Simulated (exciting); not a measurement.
The Mg K edge of atom 1 in MgF2 (Sellaite), space group P4_2/mnm, with 6 F at 1.98 Å (octahedral, site symmetry mmm), was computed at 2 levels: exchange and screened direct term (singlet BSE) and independent particles. Common settings: exciting, all-electron LAPW+lo, PBEsol, 3×3×5 shifted k points, 24 conduction bands, |G+q| up to 3 bohr⁻¹, full RPA screening with nempty = 49, Lorentzian half width 0.45 eV.

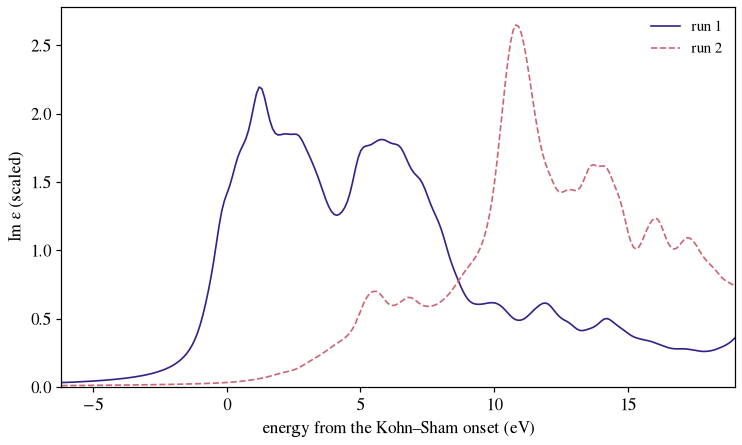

Energy from the Kohn–Sham onset, core level to the lowest empty state found on the meshes used; all runs on one relative scale.

**Question.** Which run is which, and why?

Run 1: exchange and screened direct term (singlet BSE); highest local maximum in the window at 1.2 eV. Run 2: independent particles; highest local maximum in the window at 10.8 eV. The attractive direct term pulls weight down: the curves pass 0.33 at -1.2 and 4.2 eV in the order of the runs. Fine structure above the first lines is partly noise of the 45-point mesh.

Wall times in the study that this comes from, which may hold more runs than are used here (exciting, PBEsol, LAPW, MgF2, 6 atoms, k-mesh 3×3×5), on shared hosts:

| run | empty bands | hardware | runs | wall time |
| --- | --- | --- | --- | --- |
| SCF | – | 4 MPI ranks of Arm Neoverse V1 | 2 | 62 to 69 s each |
| core-level BSE | 24 | 4 MPI ranks of Arm Neoverse V1 | 1 | 11 min |
| independent-particle core spectrum, from stored matrix elements | 24 | 4 threads of Arm Neoverse V1 | 1 | 1.5 s |

Each time is that of one step. Some steps read the files of earlier runs, which need not all be listed here.

[Hosts, paths, dates, database ids (printed as entryN), source tags and the programs' standing remarks are cut or masked in the printed files.]
